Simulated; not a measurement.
# Run report: Ag6N, geometry relaxation (part 1 of 3)

The run: geometry relaxation of Ag6N (slab, 14 atoms in the cell). Method and program: DFT PBE+D3(BJ), scalar-relativistic, plane waves, PAW, no spin polarisation.

The structure derives from an entry of the Crystallography Open Database. The input holds or restrains some coordinates. It belongs to a series of runs on one base structure; here: 1 N2 a cell, tilted, over a bridge Ag-Ag site. Figures and captions count atoms from 1; the log counts them from 0 in places.

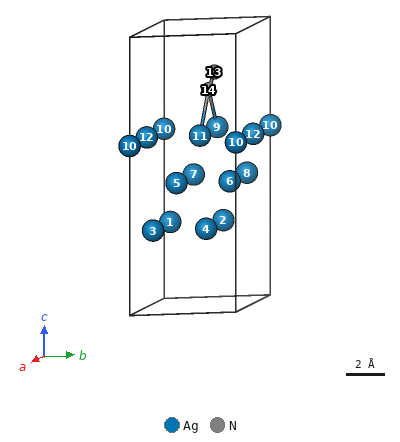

*The structure as given in the input (ball-and-stick view of the cell of the calculation, with the vacuum cut short, seen slightly off an axis; atoms are numbered from 1 in the order of the input). An atom can appear more than once, as a periodic image.*

**Input file**
```yaml
crystal:
  lattice:
    - [5.7606628207, 0.0, 0.0]
    - [-2.8803314104, 4.9888803454, 0.0]
    - [0.0, 0.0, 23.710761497]
  atoms:
    - { symbol: Ag, position: [0.3333333333, 0.1666666667, 0.3373995391] }
    - { symbol: Ag, position: [0.3333333333, 0.6666666667, 0.3373995391] }
    - { symbol: Ag, position: [0.8333333333, 0.1666666667, 0.3373995391] }
    - { symbol: Ag, position: [0.8333333333, 0.6666666667, 0.3373995391] }
    - { symbol: Ag, position: [0.6666666667, 0.3333333333, 0.4373056352] }
    - { symbol: Ag, position: [0.6666666667, 0.8333333333, 0.4373056352] }
    - { symbol: Ag, position: [0.1666666667, 0.3333333333, 0.4373056352] }
    - { symbol: Ag, position: [0.1666666667, 0.8333333333, 0.4373056352] }
    - { symbol: Ag, position: [0.0, 0.5, 0.5372533228] }
    - { symbol: Ag, position: [0.0, 0.0, 0.5372533228] }
    - { symbol: Ag, position: [0.5, 0.5, 0.5372533228] }
    - { symbol: Ag, position: [0.5, 0.0, 0.5372533228] }
    - { symbol: "N", position: [0.3247034982, 0.578665797, 0.6742037957] }
    - { symbol: "N", position: [0.25, 0.5, 0.6317251938] }
basis:
  ecutwfc: 420
kpoints:
  mp_grid: { grid: [4, 4, 1] }
hamiltonian:
  xc: pbe
  dispersion: d3bj
scf:
  occupations: { method: gaussian, width: 0.1 }
output:
  forces: true
  eigenvalues: true
  write_density: true
  write_potential: true
  elf: true
  volumetric_format: npy
relax:
  adjacent_minimum: "off"
  f_tol: 0.04
  max_steps: 100
  constraints: [{ sites: [0, 1, 2, 3] }]
efield:
  axis: 3
  dipole_correction: true
  ramp_width: 0.04
```

Launch command:
```bash
dft run input.yaml --threads 4 --pin off --max-ram 10240MiB --backend cpu --events-out ev --progress --plain --runs-dir out
```

**What the program printed**
```
Engine: dft, x86_64-unknown-linux-gnu
Pseudopotentials: kind: paw
Pseudopotential: Ag, paw, valence charge 19, recommended cutoff 420 eV (normal), Ag.paw
Pseudopotential: N, paw, valence charge 5, recommended cutoff 420 eV (normal), N.paw
Functional definition: PBE
  parameter kappa = 0.804
  parameter beta = 0.06672455060314922
  exchange = pbe_x(kappa = kappa, mu = beta*pi^2/3)
  correlation = pbe_c(beta = beta)
Crystal: 14 atoms, lattice volume = 681.430 Å³
Basis set: ecut = 420 eV, 13375 PW (Γ), exchange–correlation on 80×80×320 points (8 copies of the dense FFT grid, shifted against one another)
Bands: 143, of which v1, the nominal top of the filled ones, is band 119 counted from 1 (118 counted from 0)
Symmetry: 1 space group operations
Space group: P1 (ITA 1), of the structure as read, at distance tolerance 8.8e-5 Å
k-points: 10 of 16 (time reversal used)
Non-local potential: Ag, projectors of the file, l = 0: 3, l = 1: 2, l = 2: 2, l = 3: 1
Non-local potential: N, projectors of the file, l = 0: 2, l = 1: 2, l = 2: 1
PAW form: soft (Blöchl's): semilocal exchange-correlation on the pseudo side does not see the compensation charge
PAW one-centre angular grid: Ag, 590 points (default); XC on 64 Gauss nodes
PAW one-centre angular grid: N, 110 points (default); XC on 64 Gauss nodes
Initial density: superposition of atomic densities (neutral atoms: chi_scale 0, normalization atom), corrected by the library's trained network
Initial wavefunctions: pseudopotential atomic-orbital guess
Functional: x = pbe(κ = 0.804, μ = 0.2195149727645171), c = pbe(β = 0.06672455060314922)
SCF iter   1: F=—  HF=-91856.541011 eV  |F-HF|=—  |Δ(HF+E_count)|=         —  Δρ=4.05e-3  dr2=1.01e0  ethr=1.77e-3  p=-0.156 e·Å  D=-4.13e-2 V/Å  ΔV_dip=0.98 eV  dr2_dipole=3.91e-1  V_vac-E_F(+/−)=5.36/4.38 eV  ⟨swp⟩=7.7  Hψ=5910  notcnv=0  defer=74
efield: sawtooth ramp at fractional position 0.9858 (placed from the atoms, in the widest stretch of the axis that holds none; the zero of the levels goes with the place), width 0.0400; the density the first Hamiltonian is built on has a dipole p = -0.156 e·Å; the dipole correction subtracts the counter field D = -4.13e-2 V/Å, which shifts the + side's vacuum level by +0.98 eV against the − side's; the planar-averaged density in the ramp window peaks in size at 1.5e-5 e/Å³
preconditioner: auto → LDOS  [metal: Δε(μ)=0.071 eV  Ē_g=9.202 eV  σ=0.100 eV  W_gap=0.36  n_scr=136 (ndim 8)  ℏωp=17.0 eV  f_vac=0.619  D(μ)=9.88/eV (n_scr^D=54)  β→1.0]
SCF iter   2: F=—  HF=-91856.420706 eV  |F-HF|=—  |Δ(HF+E_count)|=   1.20e-1  Δρ=3.19e-3  dr2=1.08e-1  ethr=4.24e-4  p=0.044 e·Å  D=1.17e-2 V/Å  ΔV_dip=-0.28 eV  dr2_dipole=1.79e-3  V_vac-E_F(+/−)=4.19/4.47 eV  ⟨swp⟩=2.0  Hψ=2440  notcnv=0  defer=150
SCF iter   3: F=—  HF=-91856.414537 eV  |F-HF|=—  |Δ(HF+E_count)|=   6.17e-3  Δρ=2.44e-3  dr2=9.35e-2  ethr=4.54e-5  p=0.040 e·Å  D=1.07e-2 V/Å  ΔV_dip=-0.25 eV  dr2_dipole=1.93e-2  V_vac-E_F(+/−)=4.25/4.50 eV  ⟨swp⟩=2.0  Hψ=2639  notcnv=0  defer=149
SCF iter   4: F=—  HF=-91856.403849 eV  |F-HF|=—  |Δ(HF+E_count)|=   1.07e-2  Δρ=5.45e-4  dr2=4.41e-3  ethr=3.93e-5  p=0.068 e·Å  D=1.81e-2 V/Å  ΔV_dip=-0.43 eV  dr2_dipole=1.13e-4  V_vac-E_F(+/−)=4.08/4.51 eV  ⟨swp⟩=2.0  Hψ=1993  notcnv=0  defer=149
SCF iter   5: F=—  HF=-91856.403618 eV  |F-HF|=—  |Δ(HF+E_count)|=   2.30e-4  Δρ=1.73e-4  dr2=8.08e-4  ethr=1.85e-6  p=0.066 e·Å  D=1.75e-2 V/Å  ΔV_dip=-0.41 eV  dr2_dipole=8.72e-5  V_vac-E_F(+/−)=4.10/4.51 eV  ⟨swp⟩=2.0  Hψ=2181  notcnv=0  defer=148
SCF iter   6: F=—  HF=-91856.403599 eV  |F-HF|=—  |Δ(HF+E_count)|=   1.95e-5  Δρ=9.73e-5  dr2=3.09e-4  ethr=3.39e-7  p=0.065 e·Å  D=1.72e-2 V/Å  ΔV_dip=-0.41 eV  dr2_dipole=5.65e-5  V_vac-E_F(+/−)=4.11/4.52 eV  ⟨swp⟩=2.0  Hψ=1992  notcnv=0  defer=148
SCF iter   7: F=—  HF=-91856.403580 eV  |F-HF|=—  |Δ(HF+E_count)|=   1.88e-5  Δρ=4.10e-5  dr2=4.52e-5  ethr=1.30e-7  p=0.065 e·Å  D=1.73e-2 V/Å  ΔV_dip=-0.41 eV  dr2_dipole=1.49e-6  V_vac-E_F(+/−)=4.11/4.52 eV  ⟨swp⟩=1.5  Hψ=1289  notcnv=0  defer=148
SCF iter   8: F=-91856.403591 eV  HF=-91856.403591 eV  |F-HF|=3.84e-8  |Δ(HF+E_count)|=   1.09e-5  Δρ=1.96e-5  dr2=4.00e-6  ethr=1.68e-8  p=0.065 e·Å  D=1.71e-2 V/Å  ΔV_dip=-0.41 eV  dr2_dipole=5.88e-8  V_vac-E_F(+/−)=4.11/4.52 eV  ⟨swp⟩=23.8  Hψ=13563  notcnv=0
SCF 1 converged in 8 iterations: F = -91856.403591 eV  dr2 = 4.00e-6
  Residual-converged pass: ⟨swp⟩=1.0  Hψ=1470  notcnv=0  max |occ|·‖R‖ = 7.0e-9 eV (tolerance 1.0e-8 eV)  dr2=4.00e-6  dr2_onsite=1.54e-7  max |Δocc| = 1.0e-10
  greatest PAW one-centre occupation: 1.000 electrons in one spin orbital (limit 2), on the Ag atom at site 6 (counted from 0), in its partial waves of l = 0
relax step   1: F+E_penalty+E_count = -91856.40359085 eV  Δ(F+E_penalty+E_count) = +0.000e0 eV  max|allowed force component| = 1.068e0 eV/Å  Δτ_max = 0.0000 Å  (8 SCF iters, dr2 threshold 4.00e-5 eV, accepted)
Initial density: handed on by an earlier stage of this run
Initial wavefunctions: those handed on with the density
iter 1 solved again at ethr=1.94e-4 eV; its pass at ethr=3.10e-3 eV (dr2=4.62e-1 eV) is discarded
SCF iter   1: F=—  HF=-91856.615502 eV  |F-HF|=—  |Δ(HF+E_count)|=         —  Δρ=1.65e-2  dr2=4.67e-1  ethr=1.94e-4  p=0.065 e·Å  D=1.71e-2 V/Å  ΔV_dip=-0.41 eV  dr2_dipole=9.61e-3  V_vac-E_F(+/−)=4.13/4.54 eV  ⟨swp⟩=1.6  Hψ=5183  notcnv=0  defer=143
efield: sawtooth ramp at fractional position 0.9858 (handed on by an earlier solve), width 0.0400; the density the first Hamiltonian is built on has a dipole p = 0.065 e·Å; the dipole correction subtracts the counter field D = 1.71e-2 V/Å, which shifts the + side's vacuum level by -0.41 eV against the − side's; the planar-averaged density in the ramp window peaks in size at 9.1e-7 e/Å³
preconditioner: auto → LDOS  [metal: Δε(μ)=0.013 eV  Ē_g=8.947 eV  σ=0.100 eV  W_gap=0.07  n_scr=136 (ndim 8)  ℏωp=17.0 eV  f_vac=0.619  D(μ)=13.10/eV (n_scr^D=80)  β→1.0]
SCF iter   2: F=—  HF=-91856.654082 eV  |F-HF|=—  |Δ(HF+E_count)|=   3.86e-2  Δρ=8.59e-3  dr2=4.85e-1  ethr=1.94e-4  p=0.029 e·Å  D=7.75e-3 V/Å  ΔV_dip=-0.18 eV  dr2_dipole=6.68e-3  V_vac-E_F(+/−)=4.32/4.51 eV  ⟨swp⟩=3.0  Hψ=2840  notcnv=0  defer=143
SCF iter   3: F=—  HF=-91856.558794 eV  |F-HF|=—  |Δ(HF+E_count)|=   9.53e-2  Δρ=3.31e-3  dr2=6.88e-2  ethr=1.94e-4  p=0.067 e·Å  D=1.77e-2 V/Å  ΔV_dip=-0.42 eV  dr2_dipole=1.83e-3  V_vac-E_F(+/−)=4.08/4.50 eV  ⟨swp⟩=2.1  Hψ=2450  notcnv=0  defer=149
SCF iter   4: F=—  HF=-91856.547266 eV  |F-HF|=—  |Δ(HF+E_count)|=   1.15e-2  Δρ=6.16e-4  dr2=2.76e-3  ethr=2.89e-5  p=0.060 e·Å  D=1.58e-2 V/Å  ΔV_dip=-0.37 eV  dr2_dipole=5.36e-4  V_vac-E_F(+/−)=4.12/4.49 eV  ⟨swp⟩=2.0  Hψ=2050  notcnv=0  defer=149
SCF iter   5: F=—  HF=-91856.546851 eV  |F-HF|=—  |Δ(HF+E_count)|=   4.15e-4  Δρ=1.50e-4  dr2=5.64e-4  ethr=1.16e-6  p=0.055 e·Å  D=1.47e-2 V/Å  ΔV_dip=-0.35 eV  dr2_dipole=9.14e-5  V_vac-E_F(+/−)=4.14/4.49 eV  ⟨swp⟩=2.0  Hψ=1650  notcnv=0  defer=149
SCF iter   6: F=—  HF=-91856.546826 eV  |F-HF|=—  |Δ(HF+E_count)|=   2.50e-5  Δρ=1.03e-4  dr2=1.55e-4  ethr=2.37e-7  p=0.053 e·Å  D=1.40e-2 V/Å  ΔV_dip=-0.33 eV  dr2_dipole=1.76e-5  V_vac-E_F(+/−)=4.15/4.48 eV  ⟨swp⟩=2.0  Hψ=1985  notcnv=0  defer=149
SCF iter   7: F=-91856.546774 eV  HF=-91856.546799 eV  |F-HF|=2.58e-5  |Δ(HF+E_count)|=   2.64e-5  Δρ=3.96e-5  dr2=3.73e-5  ethr=3.00e-8  p=0.051 e·Å  D=1.35e-2 V/Å  ΔV_dip=-0.32 eV  dr2_dipole=1.81e-8  V_vac-E_F(+/−)=4.16/4.48 eV  ⟨swp⟩=21.9  Hψ=13969  notcnv=0
SCF 2 converged in 7 iterations: F = -91856.546774 eV  dr2 = 3.73e-5
relax step   2: F+E_penalty+E_count = -91856.54677358 eV  Δ(F+E_penalty+E_count) = -1.432e-1 eV  max|allowed force component| = 1.144e0 eV/Å  Δτ_max = 0.1992 Å  (7 SCF iters, dr2 threshold 7.13e-5 eV, accepted)
[... from here on the SCF iterations and repeated set-up lines of each step are left out, up to the last step ...]
SCF 3 converged in 7 iterations: F = -91856.592948 eV  dr2 = 1.11e-5
relax step   3: F+E_penalty+E_count = -91856.59294791 eV  Δ(F+E_penalty+E_count) = -4.617e-2 eV  max|allowed force component| = 2.220e0 eV/Å  Δτ_max = 0.1942 Å  (7 SCF iters, dr2 threshold 8.18e-5 eV, accepted)
SCF 4 converged in 7 iterations: F = -91856.655587 eV  dr2 = 2.01e-5
relax step   4: F+E_penalty+E_count = -91856.65558683 eV  Δ(F+E_penalty+E_count) = -6.264e-2 eV  max|allowed force component| = 9.430e-1 eV/Å  Δτ_max = 0.2000 Å  (7 SCF iters, dr2 threshold 1.00e-4 eV, accepted)
SCF 5 converged in 7 iterations: F = -91856.685809 eV  dr2 = 3.47e-5
relax step   5: F+E_penalty+E_count = -91856.68580943 eV  Δ(F+E_penalty+E_count) = -3.022e-2 eV  max|allowed force component| = 3.208e-1 eV/Å  Δτ_max = 0.2000 Å  (7 SCF iters, dr2 threshold 1.00e-4 eV, accepted)
SCF 6 converged in 8 iterations: F = -91856.699829 eV  dr2 = 3.13e-6
relax step   6: F+E_penalty+E_count = -91856.69982852 eV  Δ(F+E_penalty+E_count) = -1.402e-2 eV  max|allowed force component| = 1.462e-1 eV/Å  Δτ_max = 0.2000 Å  (8 SCF iters, dr2 threshold 1.19e-5 eV, accepted)
SCF 7 converged in 8 iterations: F = -91856.704956 eV  dr2 = 1.58e-6
relax step   7: F+E_penalty+E_count = -91856.70495600 eV  Δ(F+E_penalty+E_count) = -5.127e-3 eV  max|allowed force component| = 2.124e-2 eV/Å  Δτ_max = 0.1429 Å  (8 SCF iters, dr2 threshold 2.47e-6 eV, accepted)
SCF 8 converged in 4 iterations: F = -91856.704957 eV  dr2 = 9.62e-8
relax step   8: F+E_penalty+E_count = -91856.70495694 eV  Δ(F+E_penalty+E_count) = -9.372e-7 eV  max|allowed force component| = 2.121e-2 eV/Å  Δτ_max = 0.0000 Å  (4 SCF iters, accepted)
SCF 9 converged in 9 iterations: F = -91856.699746 eV  dr2 = 2.48e-8
relax step   9: F+E_penalty+E_count = -91856.69974560 eV  Δ(F+E_penalty+E_count) = +5.211e-3 eV  max|allowed force component| = 1.014e0 eV/Å  Δτ_max = 0.0838 Å  (9 SCF iters, rejected (line search))
SCF 10 converged in 11 iterations: F = -91856.705408 eV  dr2 = 8.53e-10
relax step  10: F+E_penalty+E_count = -91856.70540846 eV  Δ(F+E_penalty+E_count) = -4.515e-4 eV  max|allowed force component| = 4.428e-2 eV/Å  Δτ_max = 0.0405 Å  (11 SCF iters, accepted)
SCF 11 converged in 6 iterations: F = -91856.705992 eV  dr2 = 1.04e-6
relax step  11: F+E_penalty+E_count = -91856.70599168 eV  Δ(F+E_penalty+E_count) = -5.832e-4 eV  max|allowed force component| = 6.857e-2 eV/Å  Δτ_max = 0.0555 Å  (6 SCF iters, dr2 threshold 1.96e-6 eV, accepted)
SCF 12 converged in 5 iterations: F = -91856.706008 eV  dr2 = 2.61e-6
relax step  12: F+E_penalty+E_count = -91856.70600800 eV  Δ(F+E_penalty+E_count) = -1.633e-5 eV  max|allowed force component| = 1.049e-1 eV/Å  Δτ_max = 0.0065 Å  (5 SCF iters, dr2 threshold 4.70e-6 eV, accepted)
SCF 13 converged in 7 iterations: F = -91856.500993 eV  dr2 = 4.77e-6
relax step  13: F+E_penalty+E_count = -91856.50099300 eV  Δ(F+E_penalty+E_count) = +2.050e-1 eV  max|allowed force component| = 4.966e0 eV/Å  Δτ_max = 0.1953 Å  (7 SCF iters, dr2 threshold 1.10e-5 eV, rejected (line search))
SCF 14 converged in 9 iterations: F = -91856.682593 eV  dr2 = 7.21e-8
relax step  14: F+E_penalty+E_count = -91856.68259338 eV  Δ(F+E_penalty+E_count) = +2.341e-2 eV  max|allowed force component| = 1.820e0 eV/Å  Δτ_max = 0.0953 Å  (9 SCF iters, rejected (line search))
SCF iter   1: F=—  HF=-91856.721872 eV  |F-HF|=—  |Δ(HF+E_count)|=         —  Δρ=5.26e-3  dr2=6.32e-2  ethr=2.40e-4  p=0.018 e·Å  D=4.86e-3 V/Å  ΔV_dip=-0.12 eV  dr2_dipole=7.25e-8  V_vac-E_F(+/−)=4.44/4.55 eV  ⟨swp⟩=3.5  Hψ=3452  notcnv=0  defer=130
efield: sawtooth ramp at fractional position 0.9858 (handed on by an earlier solve), width 0.0400; the density the first Hamiltonian is built on has a dipole p = 0.018 e·Å; the dipole correction subtracts the counter field D = 4.86e-3 V/Å, which shifts the + side's vacuum level by -0.12 eV against the − side's; the planar-averaged density in the ramp window peaks in size at 1.6e-6 e/Å³
preconditioner: auto → LDOS  [metal: Δε(μ)=0.045 eV  Ē_g=8.937 eV  σ=0.100 eV  W_gap=0.24  n_scr=136 (ndim 8)  ℏωp=17.0 eV  f_vac=0.612  D(μ)=13.86/eV (n_scr^D=80)  β→1.0]
SCF iter   2: F=—  HF=-91856.713721 eV  |F-HF|=—  |Δ(HF+E_count)|=   8.15e-3  Δρ=2.11e-3  dr2=2.14e-2  ethr=2.65e-5  p=0.022 e·Å  D=5.82e-3 V/Å  ΔV_dip=-0.14 eV  dr2_dipole=1.57e-6  V_vac-E_F(+/−)=4.41/4.55 eV  ⟨swp⟩=3.0  Hψ=2520  notcnv=0  defer=134
SCF iter   3: F=—  HF=-91856.708262 eV  |F-HF|=—  |Δ(HF+E_count)|=   5.46e-3  Δρ=1.16e-3  dr2=9.82e-3  ethr=8.98e-6  p=0.020 e·Å  D=5.20e-3 V/Å  ΔV_dip=-0.12 eV  dr2_dipole=7.73e-6  V_vac-E_F(+/−)=4.43/4.55 eV  ⟨swp⟩=3.0  Hψ=2113  notcnv=0  defer=134
SCF iter   4: F=—  HF=-91856.706392 eV  |F-HF|=—  |Δ(HF+E_count)|=   1.87e-3  Δρ=2.09e-4  dr2=2.07e-4  ethr=4.13e-6  p=0.018 e·Å  D=4.83e-3 V/Å  ΔV_dip=-0.11 eV  dr2_dipole=4.50e-7  V_vac-E_F(+/−)=4.44/4.55 eV  ⟨swp⟩=2.0  Hψ=1383  notcnv=0  defer=134
SCF iter   5: F=—  HF=-91856.706382 eV  |F-HF|=—  |Δ(HF+E_count)|=   1.01e-5  Δρ=4.42e-5  dr2=7.39e-6  ethr=8.69e-8  p=0.019 e·Å  D=5.05e-3 V/Å  ΔV_dip=-0.12 eV  dr2_dipole=8.09e-8  V_vac-E_F(+/−)=4.43/4.55 eV  ⟨swp⟩=2.0  Hψ=1464  notcnv=0  defer=134
SCF iter   6: F=—  HF=-91856.706386 eV  |F-HF|=—  |Δ(HF+E_count)|=   4.62e-6  Δρ=8.14e-6  dr2=6.75e-7  ethr=3.10e-9  p=0.019 e·Å  D=5.06e-3 V/Å  ΔV_dip=-0.12 eV  dr2_dipole=3.48e-8  V_vac-E_F(+/−)=4.43/4.55 eV  ⟨swp⟩=2.0  Hψ=1868  notcnv=0  defer=134
SCF iter   7: F=—  HF=-91856.706387 eV  |F-HF|=—  |Δ(HF+E_count)|=   2.83e-7  Δρ=2.37e-6  dr2=2.06e-7  ethr=4.20e-11  p=0.019 e·Å  D=5.08e-3 V/Å  ΔV_dip=-0.12 eV  dr2_dipole=3.50e-8  V_vac-E_F(+/−)=4.43/4.55 eV  ⟨swp⟩=18.3  Hψ=10711  notcnv=0
iter 8 did not close the SCF: its close was put off until two iterations running show no level that it waits for move by more than its bar (scf_convergence_deferred on its scf_iter line)
SCF iter   8: F=-91856.706387 eV  HF=-91856.706387 eV  |F-HF|=3.84e-8  |Δ(HF+E_count)|=   3.29e-8  Δρ=1.39e-6  dr2=7.08e-8  ethr=4.20e-11  p=0.019 e·Å  D=5.08e-3 V/Å  ΔV_dip=-0.12 eV  dr2_dipole=1.26e-8  V_vac-E_F(+/−)=4.43/4.55 eV  ⟨swp⟩=10.4  Hψ=8985  notcnv=0
SCF iter   9: F=-91856.706387 eV  HF=-91856.706387 eV  |F-HF|=3.93e-9  |Δ(HF+E_count)|=   2.32e-8  Δρ=8.87e-7  dr2=1.45e-8  ethr=2.97e-11  p=0.019 e·Å  D=5.08e-3 V/Å  ΔV_dip=-0.12 eV  dr2_dipole=2.96e-9  V_vac-E_F(+/−)=4.43/4.55 eV  ⟨swp⟩=9.8  Hψ=9285  notcnv=0
SCF 15 converged in 9 iterations: F = -91856.706387 eV  dr2 = 1.45e-8
relax step  15: F+E_penalty+E_count = -91856.70638678 eV  Δ(F+E_penalty+E_count) = -3.788e-4 eV  max|allowed force component| = 9.228e-3 eV/Å  Δτ_max = 0.0476 Å  (9 SCF iters, accepted)
```

Run time: the PBE+D3(BJ) relaxation behind this (14 atoms in its input) took 5.8 min (wall time) on 4 threads of Intel Xeon Platinum 8259CL (Skylake/Cascade Lake), with a peak memory of 2.4 GiB. The host was shared with other jobs. The program was a development build.
